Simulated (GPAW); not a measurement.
# The B K edge of Sc₃InB: what the core hole does

Sc₃InB, cubic, space group Pm3̄m (No. 221); a = 4.560 Å. The nearest neighbours of the B atom in question are six Sc at 2.28 Å. The B K edge was computed with LDA in GPAW, from dipole transitions into the empty bands. The lines are broadened by a Gaussian of 0.9 eV full width that widens to 3.5 eV at 25 eV.

Both curves are for the same site and scaled to the same mean over the first 15 eV, so a change of the whole doesn't show. Each counts energy from its own Fermi level.

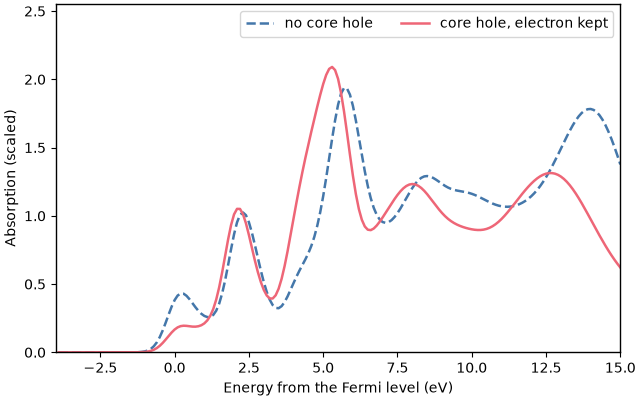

With the hole, the first 6 eV of the scaled curve hold 21 % more weight than without it. Point by point the curves differ by up to 42 % of the greatest height. One expects this: the hole pulls the empty states of its own atom down. A strong maximum moves from 5.7 to 5.3 eV. The holes repeat every 7.9 Å, close enough that they may still act on each other.

Measured cost of the runs behind these results (GPAW, LDA, Sc3InB, cutoff 430 eV), all on 4 MPI ranks of Arm Neoverse V2, shared host:

| run | atoms | k-mesh | spectrum's k-mesh | empty bands | core hole | wall time |
| --- | --- | --- | --- | --- | --- | --- |
| SCF | 5 | 6×6×6 | – | – | – | 42 s |
| core-level spectrum | 5 | 8×8×8 | 6×6×6 | 75 | – | 74 s |
| core-level spectrum | 20 | 3×3×3 | 4×4×4 | 288 | XCH | 22 min |
